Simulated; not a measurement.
# CHN with N2: structure and interaction energy

Aim: relax the pair, then compute its interaction energy with counterpoise at many levels, up to CCSD(T).

The runs use an electronic-structure code, Gaussian basis; PBE0-D4 structure, single points in def2-TZVPPD.

Levels: PBE-D4, revPBE-D4, BLYP-D4, r2SCAN-D4, B97M-V, PBE0-D4, B3LYP-D4, HSE06-D4, wB97X-V, wB97M-V, B2PLYP, Hartree-Fock, MP2, CCSD, CCSD(T). The reference is CCSD(T) extrapolated to the basis limit.

Cores are frozen in the correlated methods. B3LYP uses VWN-RPA correlation. B2PLYP carries no dispersion term here.

176 further runs of the same task are left out: 176 set aside as unsound or not needed.

### Step 1. Starting geometry

The pair, from a GFN2-xTB docking trial: 5 atoms, charge 0, spin multiplicity 1.

Atoms are counted from 1 here; the program's logs count them from 0.

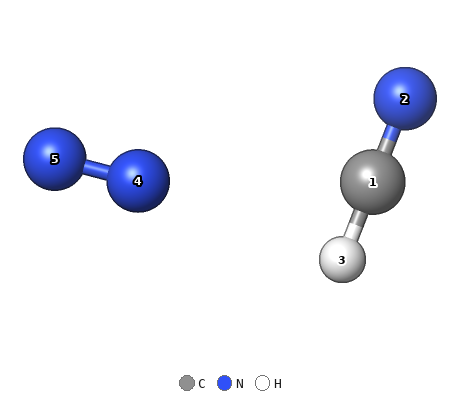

Start geometry, drawn with carbon grey, nitrogen blue, hydrogen white; atoms are numbered from 1 in the order of the file.

Coordinates:

```xyz
5
CHN3
C     0.00000    0.00490   -1.41140
N    -0.83180   -0.68450   -1.76780
H     0.77370    0.64400   -1.07810
N     0.03960    0.17570    1.60310
N     0.01840   -0.14010    2.65420
```

Atoms 1 to 3 are fragment A (CHN), the rest fragment B (N2).

### Step 2. A first relaxation in a small basis

pre/in.yaml reads:

```yaml
crystal:
  periodic: [false, false, false]
  atoms:
    - {symbol: C, position_ang: [-0.000000, 0.004900, -1.411400]}
    - {symbol: N, position_ang: [-0.831800, -0.684500, -1.767800]}
    - {symbol: H, position_ang: [0.773700, 0.644000, -1.078100]}
    - {symbol: N, position_ang: [0.039600, 0.175700, 1.603100]}
    - {symbol: N, position_ang: [0.018400, -0.140100, 2.654200]}
basis:
  gaussian: {orbitals: def2-SVP}
hamiltonian: {xc: pbe, dispersion: d4}
relax: {f_tol: 0.03, max_steps: 250}
```

On the command line:

```
$ dft run in.yaml --threads 2 --pin off --events-out ev --progress --plain --max-ram 5222MiB
```

Output:

```text
Functional definition: PBE
  name "PBE"
  cite "Perdew, Burke & Ernzerhof, Phys. Rev. Lett. 77, 3865 (1996) doi:10.1103/PhysRevLett.77.3865"
  parent pbe
  parameter kappa = 0.804
  parameter beta = 0.06672455060314922
  exchange = pbe_x(kappa = kappa, mu = beta*pi^2/3)
  correlation = pbe_c(beta = beta)
732 factors; their error is unknown
mean field evaluation 1: about -5507.3935 eV, gradient 4.3e1 eV
mean field evaluation 2: about -5497.7670 eV, gradient 7.6e1 eV
mean field evaluation 4: about -5511.8603 eV, gradient 3.6e0 eV
mean field evaluation 8: about -5511.8896 eV, gradient 1.1e-1 eV
mean field evaluation 16: about -5511.8454 eV, gradient 2.0e-5 eV
mean field -5511.84538788 eV, -202.5565819415 hartree, gradient 2.0e-5 eV, S^2 0.000000; 0 other end points of the search recorded, 0 dependent functions left out
the calculation of the forces begins
reference -5511.84540757 eV, -202.5565826652 hartree; 14, 14 occupied and 47, 47 virtual orbitals, 732 factors
relax step   1: F+E_penalty+E_count = -5511.89451304 eV  Δ(F+E_penalty+E_count) = +0.000e0 eV  max|allowed force component| = 2.784e0 eV/Å  Δτ_max = 0.0000 Å  (25 SCF iters, accepted)
these checks for a lower state are left out or cut short: starts, cluster_reference, orbital_swaps, neighbouring_geometries, increment
732 factors; their error is unknown
mean field -5511.88902187 eV, -202.5581854612 hartree, gradient 9.1e-6 eV, S^2 0.000000; 0 other end points of the search recorded, 0 dependent functions left out
the calculation of the forces begins
reference -5511.88904190 eV, -202.5581861971 hartree; 14, 14 occupied and 47, 47 virtual orbitals, 732 factors
relax step   2: F+E_penalty+E_count = -5511.93465978 eV  Δ(F+E_penalty+E_count) = -4.015e-2 eV  max|allowed force component| = 3.553e0 eV/Å  Δτ_max = 0.1958 Å  (33 SCF iters, accepted)
these checks for a lower state are left out or cut short: starts, cluster_reference, orbital_swaps, neighbouring_geometries, increment
732 factors; their error is unknown
mean field evaluation 32: about -5511.9075 eV, gradient 9.1e-6 eV
mean field -5511.90751047 eV, -202.5588649046 hartree, gradient 9.1e-6 eV, S^2 0.000000; 0 other end points of the search recorded, 0 dependent functions left out
the calculation of the forces begins
reference -5511.90753092 eV, -202.5588656563 hartree; 14, 14 occupied and 47, 47 virtual orbitals, 732 factors
relax step   3: F+E_penalty+E_count = -5511.95001883 eV  Δ(F+E_penalty+E_count) = -1.536e-2 eV  max|allowed force component| = 2.902e0 eV/Å  Δτ_max = 0.1950 Å  (32 SCF iters, accepted)
[... from here on, the SCF cycles and remarks between the steps are left out ...]
relax step   4: F+E_penalty+E_count = -5511.97584333 eV  Δ(F+E_penalty+E_count) = -2.582e-2 eV  max|allowed force component| = 1.731e0 eV/Å  Δτ_max = 0.1969 Å  (33 SCF iters, accepted)
relax step   5: F+E_penalty+E_count = -5511.98831309 eV  Δ(F+E_penalty+E_count) = -1.247e-2 eV  max|allowed force component| = 1.330e0 eV/Å  Δτ_max = 0.0452 Å  (29 SCF iters, accepted)
relax step   6: F+E_penalty+E_count = -5511.99354878 eV  Δ(F+E_penalty+E_count) = -5.236e-3 eV  max|allowed force component| = 1.104e0 eV/Å  Δτ_max = 0.0428 Å  (29 SCF iters, accepted)
relax step   7: F+E_penalty+E_count = -5512.00530250 eV  Δ(F+E_penalty+E_count) = -1.175e-2 eV  max|allowed force component| = 2.976e-2 eV/Å  Δτ_max = 0.0694 Å  (34 SCF iters, accepted)
relax step   8: F+E_penalty+E_count = -5512.00551126 eV  Δ(F+E_penalty+E_count) = -2.088e-4 eV  max|allowed force component| = 1.376e-1 eV/Å  Δτ_max = 0.0416 Å  (28 SCF iters, accepted)
relax step   9: F+E_penalty+E_count = -5512.00665188 eV  Δ(F+E_penalty+E_count) = -1.141e-3 eV  max|allowed force component| = 9.822e-2 eV/Å  Δτ_max = 0.0427 Å  (27 SCF iters, accepted)
relax step  10: F+E_penalty+E_count = -5512.00914787 eV  Δ(F+E_penalty+E_count) = -2.496e-3 eV  max|allowed force component| = 4.082e-2 eV/Å  Δτ_max = 0.0977 Å  (27 SCF iters, accepted)
relax step  11: F+E_penalty+E_count = -5511.98812620 eV  Δ(F+E_penalty+E_count) = +2.102e-2 eV  max|allowed force component| = 1.331e0 eV/Å  Δτ_max = 0.1955 Å  (34 SCF iters, rejected (line search))
relax step  12: F+E_penalty+E_count = -5512.00956963 eV  Δ(F+E_penalty+E_count) = -4.218e-4 eV  max|allowed force component| = 4.162e-2 eV/Å  Δτ_max = 0.0187 Å  (29 SCF iters, accepted)
relax step  13: F+E_penalty+E_count = -5512.01063374 eV  Δ(F+E_penalty+E_count) = -1.064e-3 eV  max|allowed force component| = 3.913e-1 eV/Å  Δτ_max = 0.0975 Å  (34 SCF iters, accepted)
relax step  14: F+E_penalty+E_count = -5512.00960316 eV  Δ(F+E_penalty+E_count) = +1.031e-3 eV  max|allowed force component| = 8.339e-1 eV/Å  Δτ_max = 0.1395 Å  (34 SCF iters, rejected (line search))
relax step  15: F+E_penalty+E_count = -5512.01527075 eV  Δ(F+E_penalty+E_count) = -4.637e-3 eV  max|allowed force component| = 1.375e-1 eV/Å  Δτ_max = 0.0697 Å  (28 SCF iters, accepted)
relax step  16: F+E_penalty+E_count = -5512.01834805 eV  Δ(F+E_penalty+E_count) = -3.077e-3 eV  max|allowed force component| = 1.547e-1 eV/Å  Δτ_max = 0.0735 Å  (28 SCF iters, accepted)
relax step  17: F+E_penalty+E_count = -5512.02132620 eV  Δ(F+E_penalty+E_count) = -2.978e-3 eV  max|allowed force component| = 4.420e-1 eV/Å  Δτ_max = 0.1069 Å  (34 SCF iters, accepted)
relax step  18: F+E_penalty+E_count = -5512.01851630 eV  Δ(F+E_penalty+E_count) = +2.810e-3 eV  max|allowed force component| = 1.199e0 eV/Å  Δτ_max = 0.1637 Å  (34 SCF iters, rejected (line search))
relax step  19: F+E_penalty+E_count = -5512.02749647 eV  Δ(F+E_penalty+E_count) = -6.170e-3 eV  max|allowed force component| = 1.196e-1 eV/Å  Δτ_max = 0.0818 Å  (26 SCF iters, accepted)
relax step  20: F+E_penalty+E_count = -5512.03178175 eV  Δ(F+E_penalty+E_count) = -4.285e-3 eV  max|allowed force component| = 7.104e-2 eV/Å  Δτ_max = 0.0844 Å  (26 SCF iters, accepted)
relax step  21: F+E_penalty+E_count = -5512.02932444 eV  Δ(F+E_penalty+E_count) = +2.457e-3 eV  max|allowed force component| = 1.232e0 eV/Å  Δτ_max = 0.1239 Å  (34 SCF iters, rejected (line search))
relax step  22: F+E_penalty+E_count = -5512.03453977 eV  Δ(F+E_penalty+E_count) = -2.758e-3 eV  max|allowed force component| = 9.310e-2 eV/Å  Δτ_max = 0.0619 Å  (28 SCF iters, accepted)
relax step  23: F+E_penalty+E_count = -5512.03686904 eV  Δ(F+E_penalty+E_count) = -2.329e-3 eV  max|allowed force component| = 4.164e-1 eV/Å  Δτ_max = 0.0629 Å  (27 SCF iters, accepted)
relax step  24: F+E_penalty+E_count = -5512.03914998 eV  Δ(F+E_penalty+E_count) = -2.281e-3 eV  max|allowed force component| = 5.718e-1 eV/Å  Δτ_max = 0.0924 Å  (34 SCF iters, accepted)
relax step  25: F+E_penalty+E_count = -5512.04456090 eV  Δ(F+E_penalty+E_count) = -5.411e-3 eV  max|allowed force component| = 9.370e-3 eV/Å  Δτ_max = 0.0947 Å  (34 SCF iters, accepted)
relax step  26: F+E_penalty+E_count = -5512.04472110 eV  Δ(F+E_penalty+E_count) = -1.602e-4 eV  max|allowed force component| = 5.206e-1 eV/Å  Δτ_max = 0.0850 Å  (26 SCF iters, accepted)
relax step  27: F+E_penalty+E_count = -5512.04619506 eV  Δ(F+E_penalty+E_count) = -1.474e-3 eV  max|allowed force component| = 2.051e-1 eV/Å  Δτ_max = 0.0243 Å  (28 SCF iters, accepted)
these checks for a lower state are left out or cut short: starts, cluster_reference, orbital_swaps, neighbouring_geometries, increment
732 factors; their error is unknown
mean field -5512.00511382 eV, -202.5624517617 hartree, gradient 8.5e-6 eV, S^2 0.000000; 0 other end points of the search recorded, 0 dependent functions left out
the calculation of the forces begins
reference -5512.00513278 eV, -202.5624524584 hartree; 14, 14 occupied and 47, 47 virtual orbitals, 732 factors
relax step  28: F+E_penalty+E_count = -5512.04650551 eV  Δ(F+E_penalty+E_count) = -3.105e-4 eV  max|allowed force component| = 4.430e-3 eV/Å  Δτ_max = 0.0199 Å  (28 SCF iters, accepted)
732 factors; their error is unknown
mean field evaluation 224: about -5512.0074 eV, gradient 4.3e0 eV
mean field -5512.00511382 eV, -202.5624517617 hartree, gradient 9.1e-6 eV, S^2 0.000000; 1 other end points of the search recorded, 0 dependent functions left out
the calculation of the forces begins
reference -5512.00513278 eV, -202.5624524584 hartree; 14, 14 occupied and 47, 47 virtual orbitals, 732 factors
Total energy: -5512.04652447 eV, -202.5639735749 hartree
Atom 0 at    -0.193892    -0.155415    -1.566852 Å, force    -0.004430    -0.004104    -0.000406 eV/Å
Atom 1 at    -0.363721    -0.294492    -2.713478 Å, force     0.003103     0.002843    -0.001329 eV/Å
Atom 2 at    -0.038267    -0.028235    -0.496042 Å, force     0.000769     0.000833     0.002293 eV/Å
Atom 3 at     0.243068     0.197095     1.836977 Å, force    -0.000177    -0.000396     0.002763 eV/Å
Atom 4 at     0.352712     0.281046     2.939395 Å, force     0.000735     0.000825    -0.003321 eV/Å
Dipole moment:     0.095275     0.077695     0.668316 e Å
```

Wall time 8 s (2 threads of Intel Xeon 6975P-C, shared host).

Step by step: (the energy doesn't fall at every step)

```csv
step,energy from step 1 (eV),largest force component (eV/Å)
1,0.0000,2.7838
2,-0.0401,3.5535
3,-0.0555,2.9017
4,-0.0813,1.7307
5,-0.0938,1.3301
6,-0.0990,1.1037
7,-0.1108,0.0298
8,-0.1110,0.1376
9,-0.1121,0.0982
10,-0.1146,0.0408
11,-0.0936,1.3307
12,-0.1151,0.0416
13,-0.1161,0.3913
14,-0.1151,0.8339
15,-0.1208,0.1375
16,-0.1238,0.1547
17,-0.1268,0.4420
18,-0.1240,1.1990
19,-0.1330,0.1196
20,-0.1373,0.0710
21,-0.1348,1.2324
22,-0.1400,0.0931
23,-0.1424,0.4164
24,-0.1446,0.5718
25,-0.1500,0.0094
26,-0.1502,0.5206
27,-0.1517,0.2051
28,-0.1520,0.0044
```

Distances of close pairs at the start and the end, largest changes first:

```csv
bond,before (Å),after (Å),change (Å)
C1–H3,1.057,1.090,+0.032
C1–N2,1.138,1.167,+0.030
N4–N5,1.098,1.111,+0.013
```

### Step 3. Relaxation at PBE0-D4

relax/in.yaml reads:

```yaml
crystal:
  periodic: [false, false, false]
  atoms:
    - {symbol: C, position_ang: [-0.193892, -0.155415, -1.566852]}
    - {symbol: N, position_ang: [-0.363721, -0.294492, -2.713478]}
    - {symbol: H, position_ang: [-0.038267, -0.028235, -0.496042]}
    - {symbol: N, position_ang: [0.243068, 0.197095, 1.836977]}
    - {symbol: N, position_ang: [0.352712, 0.281046, 2.939395]}
basis:
  gaussian: {orbitals: def2-TZVP}
hamiltonian: {xc: pbe0, dispersion: d4}
relax: {f_tol: 0.005, max_steps: 200}
```

On the command line:

```
$ dft run in.yaml --threads 2 --pin off --events-out ev --progress --plain --max-ram 5222MiB
```

Output (excerpt; [...] marks lines left out):

```text
Functional definition: PBE0
  name "PBE0"
  cite "Adamo & Barone, J. Chem. Phys. 110, 6158 (1999) doi:10.1063/1.478522"
[... 2 set-up lines as earlier in the session ...]
[...]
689 factors; their error is unknown
[...]
mean field -5518.21834200 eV, -202.7907836858 hartree, gradient 4.3e-5 eV, S^2 0.000000; 0 other end points of the search recorded, 0 dependent functions left out
[...]
Atom 1 at    -0.346601    -0.278801    -2.726116 Å, force    -0.000438    -0.000388     0.000482 eV/Å
Atom 2 at    -0.065640    -0.052367    -0.539505 Å, force    -0.000639    -0.000594     0.000523 eV/Å
Atom 3 at     0.240046     0.192925     1.892900 Å, force    -0.000250    -0.000175    -0.001553 eV/Å
Atom 4 at     0.373576     0.300096     2.968292 Å, force     0.000276     0.000211     0.001548 eV/Å
Dipole moment:     0.089571     0.072158     0.698850 e Å
```

Run time: 5.5 s. Hardware: 2 threads of Intel Xeon 6975P-C, shared host.

Along the way:

```csv
step,energy from step 1 (eV),largest force component (eV/Å)
1,0.0000,3.2724
2,-0.0713,0.5437
3,-0.0730,0.0821
4,-0.0726,0.3394
5,-0.0732,0.0028
6,-0.0732,0.0064
7,-0.0732,0.0016
```

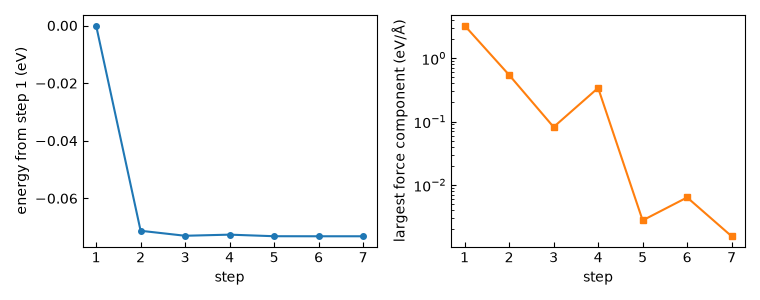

Energy and force, step by step.

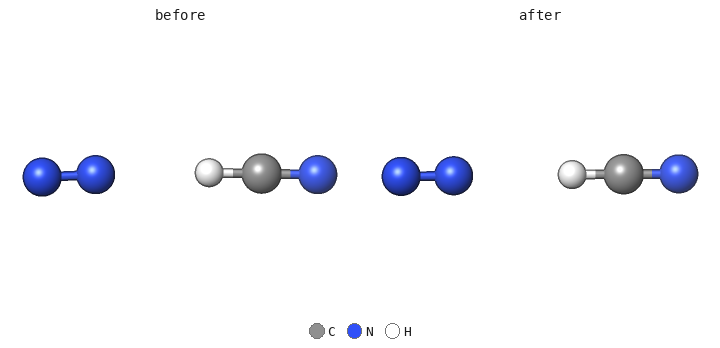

Before and after, at one scale.

Distances of close pairs at the start and the end, largest changes first:

```csv
bond,before (Å),after (Å),change (Å)
N4–N5,1.111,1.089,-0.022
C1–N2,1.167,1.146,-0.022
C1–H3,1.090,1.070,-0.019
```

The shortest distance between the fragments is H3–N4, 2.46 Å; measured against covalent radii the tightest is C1–N4, 3.53 Å.

Counterpoise needs three runs a level at this geometry: the pair (ab), and each fragment in the basis of the whole pair, with ghost atoms in place of the other (a, b).

### Step 4. PBE-D4/def2-TZVPPD

ab/in.yaml reads:

```yaml
crystal:
  periodic: [false, false, false]
  atoms:
    - {symbol: C, position_ang: [-0.201481, -0.161854, -1.595571]}
    - {symbol: N, position_ang: [-0.346601, -0.278801, -2.726116]}
    - {symbol: H, position_ang: [-0.065640, -0.052367, -0.539505]}
    - {symbol: N, position_ang: [0.240046, 0.192925, 1.892900]}
    - {symbol: N, position_ang: [0.373576, 0.300096, 2.968292]}
basis:
  gaussian: {orbitals: "def2-TZVPPD.json"}
hamiltonian: {xc: pbe, dispersion: d4}
```

a/in.yaml reads:

```yaml
crystal:
  periodic: [false, false, false]
  atoms:
    - {symbol: C, position_ang: [-0.201481, -0.161854, -1.595571]}
    - {symbol: N, position_ang: [-0.346601, -0.278801, -2.726116]}
    - {symbol: H, position_ang: [-0.065640, -0.052367, -0.539505]}
basis:
  gaussian:
    orbitals: "def2-TZVPPD.json"
    ghost_atoms:
      - {symbol: N, position_ang: [0.240046, 0.192925, 1.892900]}
      - {symbol: N, position_ang: [0.373576, 0.300096, 2.968292]}
hamiltonian: {xc: pbe, dispersion: d4}
```

b/in.yaml reads:

```yaml
crystal:
  periodic: [false, false, false]
  atoms:
    - {symbol: N, position_ang: [0.240046, 0.192925, 1.892900]}
    - {symbol: N, position_ang: [0.373576, 0.300096, 2.968292]}
basis:
  gaussian:
    orbitals: "def2-TZVPPD.json"
    ghost_atoms:
      - {symbol: C, position_ang: [-0.201481, -0.161854, -1.595571]}
      - {symbol: N, position_ang: [-0.346601, -0.278801, -2.726116]}
      - {symbol: H, position_ang: [-0.065640, -0.052367, -0.539505]}
hamiltonian: {xc: pbe, dispersion: d4}
```

The basis file named in the input lies beside it (Basis Set Exchange, JSON).

One command serves all of them, each in its own folder.

On the command line:

```
$ dft run in.yaml --threads 2 --pin off --events-out ev --progress --plain --max-ram 5222MiB
```

ab printed (excerpt; [...] marks lines left out):

```text
[... 4 set-up lines as earlier in the session ...]
[...]
770 factors; their error is unknown
[...]
mean field -5518.51351608 eV, -202.8016311332 hartree, gradient 3.0e-5 eV, S^2 0.000000; 0 other end points of the search recorded, 0 dependent functions left out
reference -5518.51355500 eV, -202.8016325636 hartree; 14, 14 occupied and 151, 151 virtual orbitals, 770 factors
Total energy: -5518.55411094 eV, -202.8031229666 hartree
```

Log of a (excerpt; [...] marks lines left out):

```text
[... 4 set-up lines as earlier in the session ...]
[...]
766 factors; their error is unknown
[...]
mean field -2540.11752226 eV, -93.3475971895 hartree, gradient 1.2e-5 eV, S^2 0.000000; 0 other end points of the search recorded, 0 dependent functions left out
reference -2540.11755206 eV, -93.3475982847 hartree; 7, 7 occupied and 158, 158 virtual orbitals, 766 factors
Total energy: -2540.13607849 eV, -93.3482791186 hartree
```

Log of b (excerpt; [...] marks lines left out):

```text
[... 4 set-up lines as earlier in the session ...]
[...]
743 factors; their error is unknown
[...]
mean field -2978.34841474 eV, -109.4522854446 hartree, gradient 1.1e-5 eV, S^2 0.000000; 0 other end points of the search recorded, 0 dependent functions left out
reference -2978.34844143 eV, -109.4522864256 hartree; 7, 7 occupied and 158, 158 virtual orbitals, 743 factors
Total energy: -2978.35832860 eV, -109.4526497724 hartree
```

Wall times: 0.55 s (ab), 0.5 s (a), 0.45 s (b) on 2 threads of Intel Xeon 6975P-C, shared host.

E(ab) − E(a) − E(b) = -1.38 kcal/mol.

### Step 5. r2SCAN-D4/def2-TZVPPD

Each input of step 4 (ab, a, b) changes in the same lines:

```diff
-hamiltonian: {xc: pbe, dispersion: d4}
+hamiltonian: {xc: r2scan, dispersion: d4}
```

One command serves all of them, each in its own folder.

On the command line:

```
$ dft run in.yaml --threads 2 --pin off --events-out ev --progress --plain --max-ram 5222MiB
```

ab printed (excerpt; [...] marks lines left out):

```text
Functional definition: r2SCAN
  name "r2SCAN"
  cite "Furness, Kaplan, Ning, Perdew & Sun, J. Phys. Chem. Lett. 11, 8208 (2020) doi:10.1021/acs.jpclett.0c02405"
  cite "Furness, Kaplan, Ning, Perdew & Sun, J. Phys. Chem. Lett. 11, 9248 (2020) doi:10.1021/acs.jpclett.0c03077"
  parent r2scan
[...]
770 factors; their error is unknown
[...]
mean field -5521.69507010 eV, -202.9185510869 hartree, gradient 5.6e-5 eV, S^2 0.000000; 0 other end points of the search recorded, 0 dependent functions left out
reference -5521.69508172 eV, -202.9185515137 hartree; 14, 14 occupied and 151, 151 virtual orbitals, 770 factors
Total energy: -5521.70668671 eV, -202.9189779895 hartree
```

Output in a (excerpt; [...] marks lines left out):

```text
[... 5 set-up lines as earlier in the session ...]
[...]
766 factors; their error is unknown
[...]
mean field -2541.67413848 eV, -93.4048017804 hartree, gradient 4.7e-5 eV, S^2 0.000000; 0 other end points of the search recorded, 0 dependent functions left out
reference -2541.67414701 eV, -93.4048020940 hartree; 7, 7 occupied and 158, 158 virtual orbitals, 766 factors
Total energy: -2541.67832606 eV, -93.4049556714 hartree
```

b printed (excerpt; [...] marks lines left out):

```text
[... 5 set-up lines as earlier in the session ...]
[...]
743 factors; their error is unknown
[...]
mean field -2979.98840852 eV, -109.5125541044 hartree, gradient 3.3e-5 eV, S^2 0.000000; 0 other end points of the search recorded, 0 dependent functions left out
reference -2979.98841637 eV, -109.5125543930 hartree; 7, 7 occupied and 158, 158 virtual orbitals, 743 factors
Total energy: -2979.99063316 eV, -109.5126358584 hartree
```

Times: 1.1 s (ab), 0.85 s (a), 0.75 s (b) on 2 threads of Intel Xeon 6975P-C, shared host.

Interaction energy, ab − a − b: -0.87 kcal/mol.

(Continued in part 2 of 4.)
